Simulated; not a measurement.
# Te_O in RbIO3 (R3m), charge 0, part 2 of 2

One charge state (0) of a substitutional impurity in RbIO3 (R3m), run in a cell of 60 host atoms with 1 O taken out and 1 Te put in.

Plane-wave PAW DFT, PBEsol and r2SCAN; relaxation and single points of a defect supercell.

So far: The structure; Relaxing the atoms, PBEsol.

### 2. Relaxing the atoms, PBEsol (continued)

Level of this step: plane-wave PAW DFT, PBEsol; relaxation of all atoms of a defect supercell.

Step by step:

| step | energy less that of the first step (eV) | largest force component (eV/Å) |
| --- | --- | --- |
| 1 | 0.0000 | 28.4120 |
| 2 | -7.7098 | 4.9878 |
| 3 | -10.1771 | 2.3779 |
| 4 | -11.1424 | 0.6592 |
| 5 | -11.3098 | 0.7560 |
| 6 | -11.4194 | 0.3023 |
| 7 | -11.4727 | 0.4142 |
| 8 | -11.4515 | 0.9361 |
| 9 | -11.4968 | 0.0979 |
| 10 | -11.4993 | 0.1003 |
| 11 | -11.4946 | 0.1947 |
| 12 | -11.5048 | 0.0209 |
| 13 | -11.5049 | 0.0337 |
| 14 | -11.5046 | 0.0285 |
| 15 | -11.5052 | 0.0144 |

Relaxation steps 8, 11, 14 were tried and not accepted.

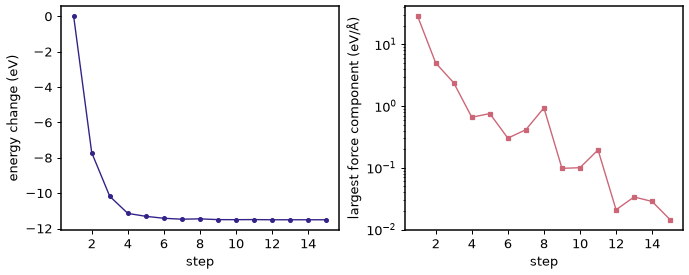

Energy and largest force along the relaxation.

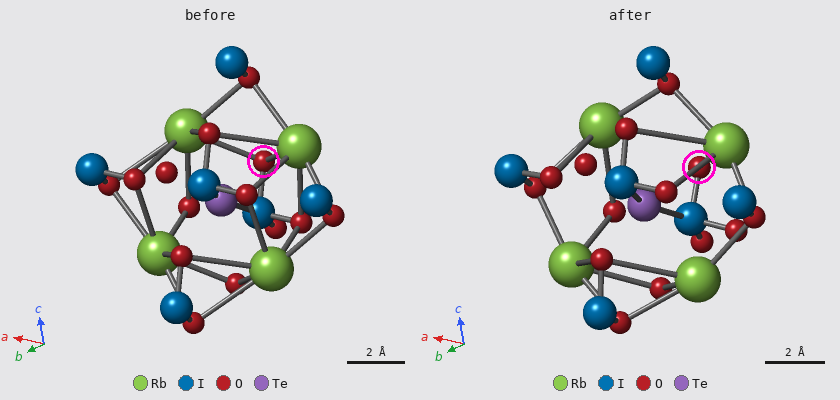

Before and after: the atoms that start within 5 Å of the centre. O52, which moves most, is ringed if it is among them. Bonds to atoms that aren't drawn are left out.

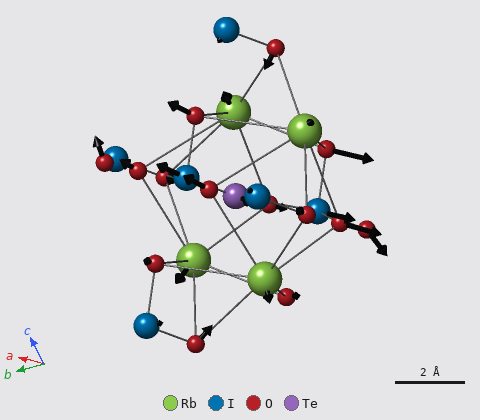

Displacements in the relaxation from the typed sites near the centre, exaggerated, the mean shift taken out; the longest in the cell stands for 0.72 Å. Bonds to atoms that aren't drawn are left out.

The atoms that moved most (Å, from the sites as typed, ahead of the random displacement, the mean shift of all atoms taken out):

| atom | dx | dy | dz | length |
| --- | --- | --- | --- | --- |
| O52 | -0.415 | -0.329 | -0.488 | 0.720 |
| O43 | -0.359 | -0.304 | -0.411 | 0.625 |
| O58 | -0.331 | -0.375 | -0.061 | 0.504 |
| I40 | -0.264 | -0.230 | -0.346 | 0.492 |
| I41 | 0.366 | 0.229 | 0.206 | 0.478 |
| O44 | 0.372 | 0.237 | 0.177 | 0.475 |
| O53 | 0.337 | 0.248 | 0.209 | 0.468 |
| O24 | 0.280 | 0.165 | 0.254 | 0.412 |

The largest force component ends at 0.0144 eV/Å, within the tolerance of 0.02 eV/Å. The energy fell by 11.51 eV, counted from the randomly displaced start.

Neighbours of Te59 at the end:

| atom | distance (Å) |
| --- | --- |
| I41 | 2.611 |
| I40 | 2.886 |
| Rb5 | 3.307 |
| O46 | 3.317 |
| O23 | 3.358 |
| Rb34 | 3.401 |
| O53 | 3.430 |
| Rb32 | 3.449 |
| O44 | 3.474 |
| O54 | 3.480 |
| O47 | 3.507 |

### 3. Single point

The relaxed structure is kept and the sampling changed to a 2×2×2 shifted mesh. This run also reports how far each state near the gap is spread.

The sampling is now a 2×2×2 shifted mesh.

q0.point/input.yaml

```yaml
crystal:
  checkpoint: "../q0.relax.run"
  host: checkpoint
basis:
  ecutwfc: 420
  xc_grid: 2
hamiltonian:
  xc: pbesol
kpoints:
  mp_grid: { grid: [2, 2, 2], shift: [0.5, 0.5, 0.5] }
scf:
  occupations: { method: fermi_dirac, width: 0.01 }
  max_iter: 80
output:
  forces: true
  eigenvalues: true
  charged_corrections:
    epsilon: [4.11, 4.11, 3.51]
    static_epsilon: [9.15, 9.15, 7.48]
    defect_position: [0.51961, 0.371922, 0.666352]
  eigenstates: { localisation: true }
  populations: true
  band_densities: [{ bands: [v1, v1] }, { bands: [c1, c1] }]
  write_density: true
  write_potential: true
  volumetric_format: npy
  elf: true
checkpoint:
  read: "../q0.relax.run"
  write: "../q0.point.run"
  compress: false
  write_wavefunctions: false
  write_every: 100000
```

On the command line:

```sh
$ dft run input.yaml --threads 4 --pin off --max-ram 7536MiB --backend cpu --events-out ev --progress --plain --runs-dir out
```

Numbers of over 12 decimals in the logs are rounded to 6 here.

The log of the run:

```text
[...]
crystal.checkpoint: the structure is that of <dir>, a `relax` run, at its step 15: its result, under pbesol at a charge of 0 e; 60 atoms read, 0 with a starting moment; crystal.structure_sha256 for this input is
[...]
Crystal: 60 atoms, lattice volume = 1080.247 Å³
Basis set: ecut = 420 eV, 21113 PW (Γ), exchange–correlation on 144×144×180 points (8 copies of the dense FFT grid, shifted against one another)
Bands: 329, of which v1, the nominal top of the filled ones, is band 269 counted from 1 (268 counted from 0)
Symmetry: 1 space group operations
[...]
k-points: 4 of 8 (time reversal used)
[...]
Stability of the state it starts from, as read at its close in the unpolarized treatment: not read negative (Ritz values of 1 − χ₀K, real part plus size of imaginary part, from 1.0 to 1.2, by its mixing steps under no symmetry)
[...]
iter 1 solved again at ethr=1.43e-6 eV; its pass at ethr=3.10e-3 eV (dr2=7.68e-3 eV) is discarded
[...]
SCF iter   7: F=-154288.814795 eV  HF=-154288.814795 eV  |F-HF|=2.49e-8  |Δ(HF+E_count)|=   7.25e-8  Δρ=2.77e-6  dr2=8.51e-8  ethr=1.86e-11  ⟨swp⟩=16.8  Hψ=11174  notcnv=0
SCF 1 converged in 7 iterations: F = -154288.814795 eV  dr2 = 8.51e-8
[...]
SCF converged after 7 iterations
Free energy (F): -154288.814795 eV
[...]
Internal energy: -154288.814795 eV  (E = F + TS)
E sigma→0 (E₀):  -154288.814795 eV
Fermi energy:    7.551033 eV
[...]
--- Forces (eV/Å), atoms counted from 1 ---
  atom   1  Rb    -0.00290524    -0.00383956     0.00186528
  atom   2  Rb     0.00247204     0.00604356    -0.00271397
  [... 2 atoms left out ...]
  atom   5  Rb     0.00278037    -0.00270731    -0.00177443
  [... 26 atoms left out ...]
  atom  32  Rb    -0.00068654    -0.00207237     0.00275617
  [... 1 atom left out ...]
  atom  34  Rb     0.00111683    -0.00189377    -0.00336021
  [... 5 atoms left out ...]
  atom  40  I      0.02571132     0.07755920    -0.01767887
  atom  41  I      0.00807160     0.12153490    -0.07289287
  [... 2 atoms left out ...]
  atom  44  O     -0.00111052    -0.00470882     0.02237489
  [... 2 atoms left out ...]
  atom  47  O     -0.00442192    -0.00865964     0.01517315
  [... 5 atoms left out ...]
  atom  53  O      0.02858145    -0.08677586     0.05804663
  atom  54  O     -0.00386136    -0.09813740     0.01479252
  [... 4 atoms left out ...]
  atom  59  Te    -0.01827637    -0.02716758     0.00474897
  [... 1 atom left out ...]
  max |Σ_I F_I| component: 2.54e-4 eV/Å
--- Band table (eV) ---
[...]
[... further k-points left out ...]
--- Löwdin populations: 60 sites ---
  site symbol       q [e]
     0     Rb      8.2249
     1     Rb      8.2296
  [... 2 atoms left out ...]
     4     Rb      8.2465
  [... 26 atoms left out ...]
    31     Rb      8.2420
  [... 1 atom left out ...]
    33     Rb      8.2439
  [... 5 atoms left out ...]
    39      I     14.6788
    40      I     15.0367
  [... 2 atoms left out ...]
    43      O      6.8964
  [... 2 atoms left out ...]
    46      O      6.8982
  [... 5 atoms left out ...]
    52      O      6.8883
    53      O      6.8961
  [... 4 atoms left out ...]
    58     Te     16.4106
  [... 1 atom left out ...]
  spilling = 0.009561 (of n_electrons = 538.000000)
--- Band densities, each state counted as filled ---
  window                                       electrons  max residual (eV)  cut levels
  bands: [v1, v1]                               2.000000             3.5e-9           0
  bands: [c1, c1]                               2.000000             9.1e-5           0
```

The job ended after 47 s (4 threads of Intel Xeon 6975P-C (Granite Rapids), shared host; peak memory 5.9 GiB).

Under PBEsol at a 2×2×2 shifted mesh the largest force component on this structure is 0.13 eV/Å, so it isn't at rest in these settings.

From eigenstates.tsv, first k-point; energies on the run's zero. The participation number counts the atoms that a state is spread over, of 60; bands count from 0.

| spin | band | energy (eV) | occupation | participation | largest share on | share |
| --- | --- | --- | --- | --- | --- | --- |
| both | 263 | 5.428 | 2.00 | 36.6 | O47 | 0.05 |
| both | 264 | 5.497 | 2.00 | 39.8 | O30 | 0.06 |
| both | 265 | 5.676 | 2.00 | 40.0 | O60 | 0.04 |
| both | 266 | 6.097 | 2.00 | 12.3 | Te59 | 0.15 |
| both | 267 | 6.452 | 2.00 | 2.5 | Te59 | 0.62 |
| both | 268 | 6.527 | 2.00 | 2.4 | Te59 | 0.63 |
| both | 269 | 8.661 | 0.00 | 23.5 | I40 | 0.10 |
| both | 270 | 8.977 | 0.00 | 25.8 | I41 | 0.12 |
| both | 271 | 9.065 | 0.00 | 34.7 | I11 | 0.06 |
| both | 272 | 9.217 | 0.00 | 29.7 | I8 | 0.07 |
| both | 273 | 9.629 | 0.00 | 32.4 | I41 | 0.08 |

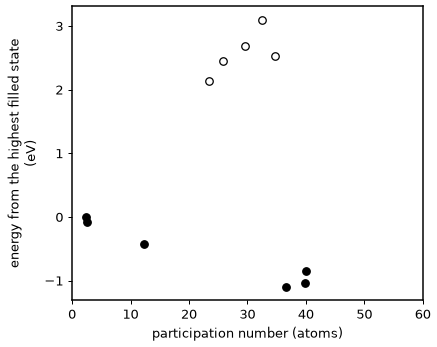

States next to the filling edge at the first k-point: energy against spread. Filled marks are occupied, open marks empty.

Under PBEsol at the first k-point of a 2×2×2 shifted mesh, the highest filled state is spread over 2 of 60 atoms, and the lowest empty one, 2.13 eV above it, is spread over 23 of 60 atoms.

Löwdin populations of the atoms near the centre, and their excess over far atoms of the same element, which can also hold differences between inequivalent host sites (the log counts sites from 0):

| atom | distance from the centre (Å) | electrons | excess |
| --- | --- | --- | --- |
| Te59 | 0.31 | 16.411 | - |
| I41 | 2.31 | 15.037 | 0.408 |
| I40 | 3.16 | 14.679 | 0.050 |
| O44 | 3.18 | 6.896 | -0.011 |
| O53 | 3.19 | 6.888 | -0.019 |
| O54 | 3.30 | 6.896 | -0.011 |
| O47 | 3.38 | 6.898 | -0.009 |
| Rb32 | 3.40 | 8.242 | 0.015 |

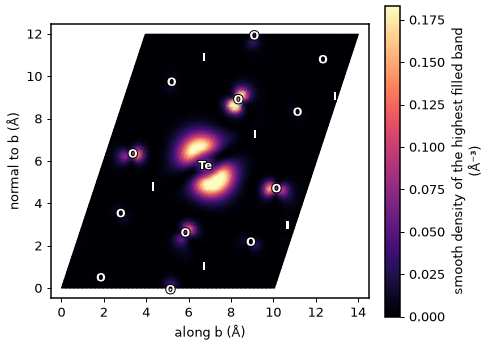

Smooth density of the highest filled band in the bc plane at fractional x = 0.520, through the centre, with atoms of I and O and Te within 0.45 Å of it.

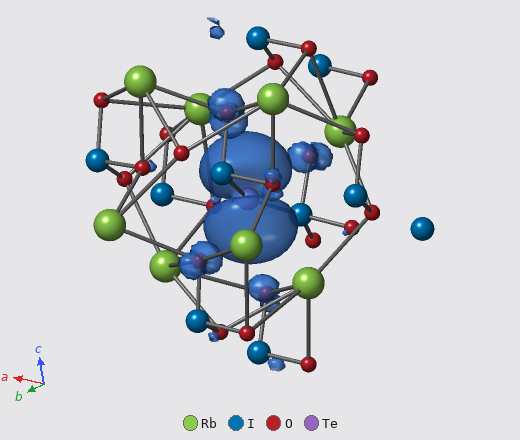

Surface of smooth density of the highest filled band = 0.022 Å⁻³, which holds about 70 % of the integral of its size. Atoms within 5.5 Å of the centre are drawn. Bonds to atoms that aren't drawn are left out.

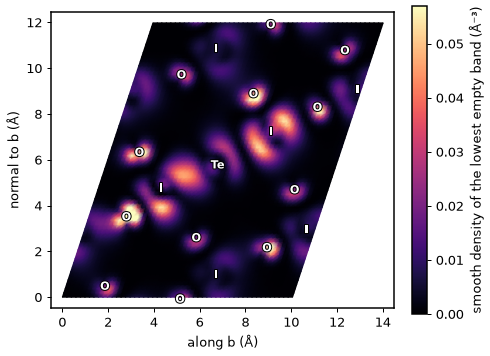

Smooth density of the lowest empty band in the bc plane at fractional x = 0.520, through the centre, with atoms of I and O and Te within 0.45 Å of it.

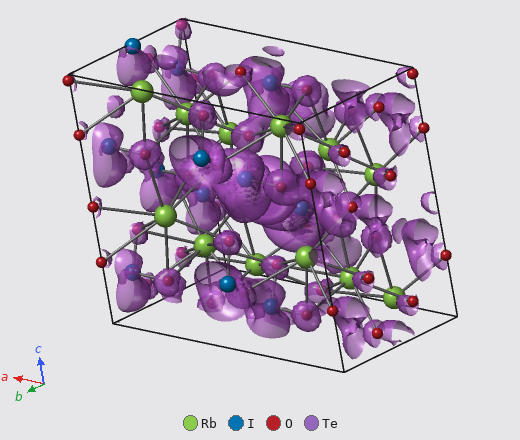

Surface of smooth density of the lowest empty band = 0.0039 Å⁻³, which holds about 70 % of the integral of its size. Bonds to atoms that aren't drawn are left out.

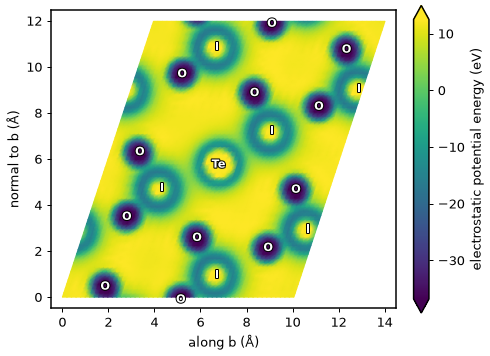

Electrostatic potential energy in the bc plane at fractional x = 0.520, through the centre, with atoms of I and O and Te within 0.45 Å of it. With pseudopotentials it is smooth inside the atoms' cores, unlike the true potential.

### 4. Single point on the relaxed structure, r2SCAN

r2SCAN on the same structure is run to see how far the result rests on the functional, though not on the errors that semilocal functionals share; the sampling changes too, to one point at (¼, ¼, ¼), so differences hold both changes. This run also reports how far each state near the gap is spread.

The sampling is now one point at (¼, ¼, ¼).

q0.r2scan/input.yaml, as its differences from q0.point/input.yaml of step 3:

```diff
@@ -4,8 +4,8 @@
 basis:
-  ecutwfc: 420
+  ecutwfc: 500
   xc_grid: 2
 hamiltonian:
-  xc: pbesol
+  xc: r2scan
 kpoints:
-  mp_grid: { grid: [2, 2, 2], shift: [0.5, 0.5, 0.5] }
+  mp_grid: { grid: [1, 1, 1], shift: [0.25, 0.25, 0.25] }
 scf:
@@ -26,6 +26,4 @@
   volumetric_format: npy
-  elf: true
 checkpoint:
-  read: "../q0.relax.run"
-  write: "../q0.point.run"
+  write: "../q0.r2scan.run"
   compress: false
```

The log of the run:

```text
[...]
Crystal: 60 atoms, lattice volume = 1080.247 Å³
Basis set: ecut = 500 eV, 27463 PW (Γ), exchange–correlation on 150×150×192 points (8 copies of the dense FFT grid, shifted against one another)
Bands: 329, of which v1, the nominal top of the filled ones, is band 269 counted from 1 (268 counted from 0)
Symmetry: 1 space group operations
[...]
k-points: 1
[...]
SCF iter   1: F=—  HF=-156531.435350 eV  |F-HF|=—  |Δ(HF+E_count)|=         —  Δρ=7.40e-3  dr2=5.73e-1  dr2_τ=2.54e0  ethr=1.77e-3  ⟨swp⟩=7.0  Hψ=1626  notcnv=0  defer=23
[...]
SCF iter  10: F=-156532.212977 eV  HF=-156532.212977 eV  |F-HF|=2.60e-8  |Δ(HF+E_count)|=   1.71e-8  Δρ=2.34e-6  dr2=5.41e-8  dr2_τ=7.83e-9  ethr=1.86e-11  ⟨swp⟩=23.0  Hψ=3117  notcnv=0
SCF 1 converged in 10 iterations: F = -156532.212977 eV  dr2 = 5.41e-8
[...]
SCF converged after 10 iterations
[...]
[... 4 atoms left out ...]
  atom  59  Te     0.15852430     0.08619109     0.04200751
  [... 1 atom left out ...]
  max |Σ_I F_I| component: 2.18e-3 eV/Å
--- Band table (eV) ---
[...]
--- Löwdin populations: 60 sites ---
  site symbol       q [e]
     0     Rb      8.2091
     1     Rb      8.2137
  [... 2 atoms left out ...]
     4     Rb      8.2311
  [... 26 atoms left out ...]
    31     Rb      8.2265
  [... 1 atom left out ...]
    33     Rb      8.2279
  [... 5 atoms left out ...]
    39      I     14.6048
    40      I     14.9823
  [... 2 atoms left out ...]
    43      O      6.9318
  [... 2 atoms left out ...]
    46      O      6.9348
  [... 5 atoms left out ...]
    52      O      6.9219
    53      O      6.9302
  [... 4 atoms left out ...]
    58     Te     16.4353
  [... 1 atom left out ...]
  spilling = 0.009157 (of n_electrons = 538.000000)
--- Band densities, each state counted as filled ---
  window                                       electrons  max residual (eV)  cut levels
  bands: [v1, v1]                               2.000000             2.0e-9           0
  bands: [c1, c1]                               2.000000             3.7e-4           0
[key lines of the parts left out:]
Free energy (F): -156532.212977 eV
Fermi energy:    7.600644 eV
```

The job ended after 26 s (4 threads; peak memory 2.9 GiB).

Under r2SCAN at one point at (¼, ¼, ¼) the largest force component on this structure is 0.67 eV/Å, so it isn't at rest in these settings.

Under r2SCAN at one point at (¼, ¼, ¼), the highest filled state is spread over 2 of 60 atoms, and the lowest empty one, 2.46 eV above it, is spread over 20 of 60 atoms.

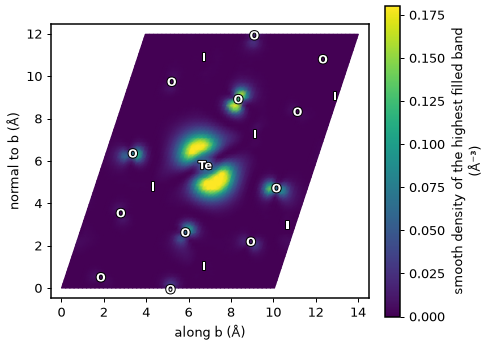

Smooth density of the highest filled band in the bc plane at fractional x = 0.520, through the centre, with atoms of I and O and Te within 0.45 Å of it.

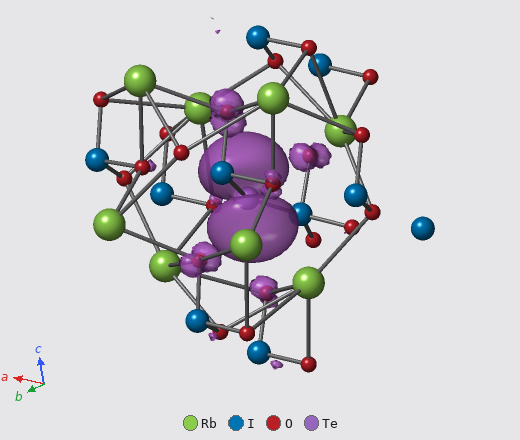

Surface of smooth density of the highest filled band = 0.025 Å⁻³, which holds about 70 % of the integral of its size. Atoms within 5.5 Å of the centre are drawn. Bonds to atoms that aren't drawn are left out.

### 5. Outcome

- charge: 0
- total moment: none, the run has no spin polarisation
- energy gained in the first finished relaxation of this state as set up: 11.51 eV, from the randomly displaced start
- largest displacement from the ideal sites (PBEsol): 0.72 Å
- neighbours of Te59 (PBEsol): I 2.61, I 2.89, Rb 3.31, O 3.32, O 3.36, Rb 3.40, O 3.43, Rb 3.45 Å
- move of Te59 off its site: 0.31 Å
- highest filled state at the first k-point (PBEsol, 2×2×2 shifted mesh): spread over 2 of 60 atoms
- lowest empty state at the first k-point (PBEsol, 2×2×2 shifted mesh): 2.13 eV above it, spread over 23 of 60 atoms
- highest filled state at the first k-point (r2SCAN, one point at (¼, ¼, ¼)): spread over 2 of 60 atoms
- lowest empty state at the first k-point (r2SCAN, one point at (¼, ¼, ¼)): 2.46 eV above it, spread over 20 of 60 atoms

What this shows: At charge 0 the cell relaxes by 11.51 eV from its start (a figure that depends in part on that start) in its first finished relaxation; after the last one (PBEsol) atoms stand up to 0.72 Å from the ideal sites; at the first k-point (PBEsol, 2×2×2 shifted mesh) the highest filled state is spread over 2 of 60 atoms and the lowest empty one lies 2.13 eV above it. The energy fell by 11.505 eV from the randomly displaced start; against the sites as typed, O52 ends farthest off, by 0.72 Å, once the mean shift is taken out. Under PBEsol at a 2×2×2 shifted mesh the largest force component on this structure is 0.13 eV/Å, so it isn't at rest in these settings. Keep in mind (PBEsol results): PBEsol makes the gap too small and tends to spread out bound carriers; spin–orbit coupling, which can matter with heavy atoms, is left out; force components of up to 0.13 eV/Å remain in a run at the final settings.

[Logs are printed without paths, hosts, clocks, repeated set-up lines and the standing remarks that a program may print on its own settings, such as how far it seeks lower states.]

[Hosts, paths, dates, database ids (printed as entryN), source tags and the programs' standing remarks are cut or masked in the printed files.]

[A defect's name tells the site on which it was built; relaxed atoms can leave that site.]

[For some hosts the program warned that the k-mesh of the response run may be too coarse for force constants and the static dielectric constant; such warnings are not shown here.]
